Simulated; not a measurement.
# Ruthenium: reflectivity from infrared to ultraviolet

Ruthenium (Ru), space group P6₃/mmc (No. 194); a = 2.706 Å and c = 4.282 Å. The response was computed with LDA, for independent particles, on a mesh of 15 × 15 × 8 k-points. The carriers enter as a Drude term with a damping of 0.05 eV, which is set by hand. The field points across the optic axis.

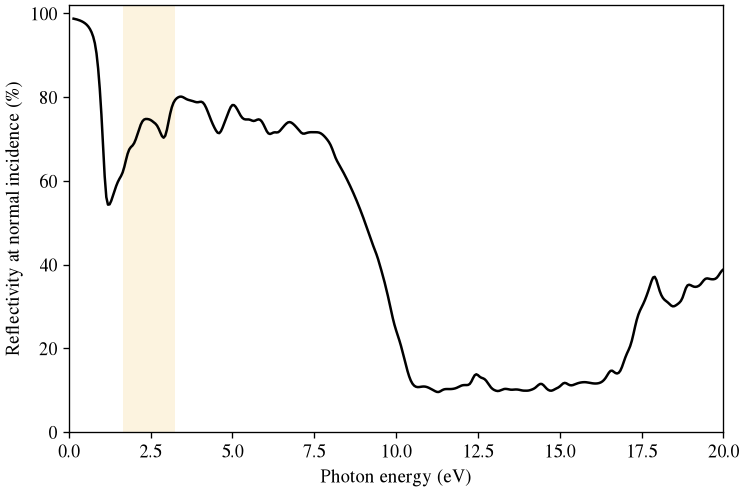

At 0.5 eV the metal reflects 98 % of the light. Within the visible range (shaded) the value runs between 62 and 79 %. Reflectivity falls under one half at 9.1 eV. The carriers alone would have a plasma energy of 8.5 eV; transitions between bands shape the curve as well.

Local fields are left out.

Cost of the run (SCF and optical response, LDA, Ru, 2 atoms, k-mesh 12×12×7, cutoff 420 eV, dense mesh 15×15×8): 54 s of wall time on 4 threads of Intel Xeon 6975P-C (Granite Rapids), shared host.
